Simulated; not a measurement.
# Sn2SO (model structure): what the settings do to the optical spectrum, part 2 of 2

Aim: to see which settings the spectrum of Sn2SO (model structure) depends on, and what each costs. The structure is a model built here, which may or may not match a known phase. It was built so: 1 of the 2 S atoms of the cell replaced by O in the P-1 structure of SnS.

DFT, PBE, plane-wave PAW, default files, scalar-relativistic, independent-particle optical response without local fields.

So far, electronic dielectric constant ε∞, mean over x, y and z (by symmetry where fewer were run): step 3 (spectrum) 10.2.

### 7. Second-order susceptibility

Perturbation theory gives the static χ(2) as a third derivative of the energy, with local fields and without empty bands; it vanishes with a centre of inversion.

This step: DFT, PBE, plane-wave PAW, default files, scalar-relativistic, static second-order response by perturbation theory.

input.yaml reads:

```yaml
crystal:
  lattice:
    - [4.6262328853, 0.0014121613, -0.1770696163]
    - [0.0021332411, 3.671009829, 0.1147507698]
    - [-0.3274182925, 1.6846518557, 5.6994863623]
  atoms:
    - { symbol: Sn, position: [0.8030792672, 0.6326608605, 0.7309126766] }
    - { symbol: Sn, position: [0.3904315104, 0.3839654739, 0.2362556381] }
    - { symbol: S, position: [0.184883612, 0.1660287909, 0.6655342746] }
    - { symbol: O, position: [0.6216056104, 0.8173448747, 0.3672974108] }
kpoints:
  mp_grid: { grid: [5, 7, 4] }
scf:
  occupations: { method: fixed }
hamiltonian:
  xc: pbe
  pseudopotentials: { kind: paw }
dielectric:
  raman: true
```

Launch:

```
$ dft run input.yaml --threads 4 --pin off --max-ram 8192MiB --backend cpu --events-out ev --progress --plain --runs-dir out
```

Numbers of over 12 decimals in the logs are rounded to 6 here.

Output:

```text
Engine: dft, aarch64-unknown-linux-gnu
Pseudopotentials: kind: paw
Pseudopotential: Sn, paw, valence charge 14, recommended cutoff 420 eV (normal), Sn.paw
Pseudopotential: S, paw, valence charge 6, recommended cutoff 420 eV (normal), S.paw
Pseudopotential: O, paw, valence charge 6, recommended cutoff 420 eV (normal), O.paw
Functional definition: PBE
  parameter kappa = 0.804
  parameter beta = 0.066725
  exchange = pbe_x(kappa = kappa, mu = beta*pi^2/3)
  correlation = pbe_c(beta = beta)
Crystal: 4 atoms, lattice volume = 95.686 Å³
Basis set: ecut = 420 eV, 1845 PW (Γ), exchange–correlation on 64×50×80 points (8 copies of the dense FFT grid, shifted against one another)
Bands: 24, of which v1, the nominal top of the filled ones, is band 20 counted from 1 (19 counted from 0)
Symmetry: 1 space group operations
k-points: 71 of 140 (time reversal used)
Non-local potential: Sn, projectors of the file, l = 0: 2, l = 1: 2, l = 2: 2, l = 3: 2
Non-local potential: S, projectors of the file, l = 0: 2, l = 1: 2, l = 2: 2
Non-local potential: O, projectors of the file, l = 0: 2, l = 1: 2, l = 2: 1
PAW form: soft (Blöchl's): semilocal exchange-correlation on the pseudo side does not see the compensation charge
PAW one-centre angular grid: Sn, 590 points (default); XC on 64 Gauss nodes
PAW one-centre angular grid: S, 110 points (default); XC on 64 Gauss nodes
PAW one-centre angular grid: O, 110 points (default); XC on 64 Gauss nodes
Initial density: superposition of atomic densities (neutral atoms: chi_scale 0, normalization atom), corrected by the library's trained network
Initial wavefunctions: pseudopotential atomic-orbital guess
Functional: x = pbe(κ = 0.804, μ = 0.219515), c = pbe(β = 0.066725)
SCF iter   1: F=—  HF=-13518.496322 eV  |F-HF|=—  |Δ(HF+E_count)|=         —  Δρ=2.17e-3  dr2=5.36e-3  ethr=1.77e-3  ⟨swp⟩=5.0  Hψ=6808  notcnv=0  defer=127
preconditioner: auto → Resta (q_TF=auto, 2.359 Å⁻¹)  ε∞=3.1  [insulator: Δε(μ)=1.233 eV  Ē_g=16.721 eV  n_scr=22 (ndim 8)  ℏωp=24.0 eV  f_vac=0.044  ε∞_Penn≈3.1]
SCF iter   2: F=—  HF=-13518.494666 eV  |F-HF|=—  |Δ(HF+E_count)|=   1.66e-3  Δρ=1.20e-3  dr2=1.39e-3  ethr=1.34e-5  ⟨swp⟩=2.0  Hψ=3686  notcnv=0  defer=142
SCF iter   3: F=—  HF=-13518.494790 eV  |F-HF|=—  |Δ(HF+E_count)|=   1.24e-4  Δρ=7.60e-4  dr2=5.56e-4  ethr=3.48e-6  ⟨swp⟩=2.0  Hψ=2556  notcnv=0  defer=142
SCF iter   4: F=—  HF=-13518.494830 eV  |F-HF|=—  |Δ(HF+E_count)|=   4.02e-5  Δρ=2.43e-4  dr2=6.68e-5  ethr=1.39e-6  ⟨swp⟩=2.0  Hψ=2556  notcnv=0  defer=142
SCF iter   5: F=—  HF=-13518.494842 eV  |F-HF|=—  |Δ(HF+E_count)|=   1.19e-5  Δρ=8.57e-5  dr2=8.31e-6  ethr=1.67e-7  ⟨swp⟩=2.0  Hψ=2233  notcnv=0  defer=61
SCF iter   6: F=—  HF=-13518.494849 eV  |F-HF|=—  |Δ(HF+E_count)|=   6.73e-6  Δρ=2.16e-5  dr2=5.28e-7  ethr=2.08e-8  ⟨swp⟩=3.0  Hψ=3124  notcnv=0
SCF iter   7: F=—  HF=-13518.494849 eV  |F-HF|=—  |Δ(HF+E_count)|=   9.72e-7  Δρ=7.67e-6  dr2=9.11e-8  ethr=1.32e-9  ⟨swp⟩=2.0  Hψ=2754  notcnv=0
SCF iter   8: F=—  HF=-13518.494850 eV  |F-HF|=—  |Δ(HF+E_count)|=   8.90e-8  Δρ=1.87e-6  dr2=4.26e-9  ethr=2.28e-10  ⟨swp⟩=2.0  Hψ=2331  notcnv=0
SCF iter   9: F=—  HF=-13518.494850 eV  |F-HF|=—  |Δ(HF+E_count)|=   8.19e-9  Δρ=6.94e-7  dr2=4.53e-10  ethr=1.07e-11  ⟨swp⟩=2.0  Hψ=3114  notcnv=0
SCF iter  10: F=-13518.494850 eV  HF=-13518.494850 eV  |F-HF|=1.82e-11  |Δ(HF+E_count)|=  9.09e-11  Δρ=1.38e-7  dr2=2.90e-11  ethr=1.00e-12  ⟨swp⟩=5.0  Hψ=6239  notcnv=0
SCF 1 converged in 10 iterations: F = -13518.494850 eV  dr2 = 2.90e-11
[...]
NSCF: frozen V_eff on 6 k-points
DFPT response loops at Γ: preconditioner auto → Resta (q_TF=auto, 2.359 Å⁻¹)  ε∞=7.0 (no band partly filled); β = 1.00, the filter's whole step (`scf.mixing.beta` (0.50) is not read by the response loops at its default; to damp them type it under 1.00, their step now; it binds the ground state too); Broyden in place of MSR1
── the response to a field inside a basis, on 10×12×8 k-points: an SCF that follows is theirs, and a resumed run solves both again ──
Bands: 21, of which v1, the nominal top of the filled ones, is band 20 counted from 1 (19 counted from 0)
k-points: 480
[...]
Eigensolver: Dense (480 Hₖ)
[...]
SCF 1 converged in 7 iterations: F = -13518.487888 eV  dr2 = 3.06e-11
DFPT response loops at Γ: preconditioner auto → Resta (q_TF=auto, 2.359 Å⁻¹)  ε∞=6.9 (no band partly filled); β = 1.00, the filter's whole step (`scf.mixing.beta` (0.50) is not read by the response loops at its default; to damp them type it under 1.00, their step now; it binds the ground state too); Broyden in place of MSR1
DFPT response loops at Γ: mixed as the last ones told, above
```

Elapsed: 20 min, on 4 threads of Arm Neoverse V2, shared host; peak memory 4 GiB.

The run was cut off at the time limit after its SCF cycle had converged; no result of it is taken.

### 8. Cost and result

Missteps, static runs and runs along another axis are left out of this table.

Times are for 4 threads of Arm Neoverse V2, shared host. Results by setting:

```
no.                                              run  least direct gap on the mesh (eV)  centre of weight of the strongest loss peak in the window (eV)  electronic dielectric constant ε∞, mean over x, y and z (by symmetry where fewer were run)     time  memory (GiB)
  1                                         spectrum                              1.298                                                           15.47                                                                                       10.21  3.1 min           3.5
  2  sum at the mesh points, 7×9×6 (k not converged)                              1.217                                                           15.43                                                                                       10.21     60 s           1.4
  3                            norm-conserving files                              1.302                                                           15.46                                                                                       10.19   17 min           6.1
  4              all-electron LAPW (k not converged)                              1.300                                                           15.72                                                                                       10.15  7.5 min           2.6
```

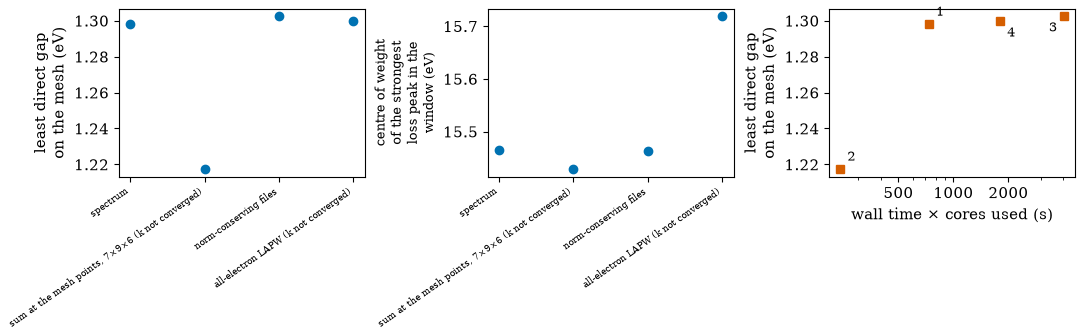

The series as plots; the last panel sets the first result against cost, with the runs numbered as in the table.

### 9. What came out

- electronic dielectric constant ε∞, mean over x, y and z (by symmetry where fewer were run) (independent particles): 10.2
- absorption onset, first axis (α over 10⁴ cm⁻¹, or the direct gap if that lies higher): 1.33 eV
- main peak of Im epsilon, first axis: 3.18 eV
- centre of weight of the strongest loss peak in the window, first axis: 15.5 eV
- photocurrent from vertical transitions in a film 500 nm thick on a perfect mirror (two passes), AM1.5G, no front reflection, all carriers collected: 35.5 mA/cm²

ε∞ changes by under 1 % in “norm-conserving files”, “all-electron LAPW, against the summed bands alone” and “sum at the mesh points, 7×9×6”. The absorption coefficient passes 10⁴ cm⁻¹ at 1.33 eV, in the infrared, so it absorbs across the visible. Across the runs of step 8 the least direct gap on the mesh runs from 1.22 eV (sum at the mesh points, 7×9×6 (k not converged)) to 1.30 eV (norm-conserving files), while the wall time spans a factor of 17. Excitons and phonon-assisted transitions are missing, and so are local fields; PBE gaps are as a rule too small, which pulls the onset down and ε∞ up. In the base run ε includes the program's bounded estimate of what the bands above those summed add. Spin-orbit coupling is left out although heavy atoms are present. Besides steps told in other documents, this task had 1 step that ran out of time; those not told in a step above aren't shown.

[Logs are printed without paths, hosts, clocks, repeated set-up lines and the standing remarks that a program may print on its own settings, such as how far it seeks lower states.]

[Hosts, paths, dates, database ids (printed as entryN), source tags and the programs' standing remarks are cut or masked in the printed files.]
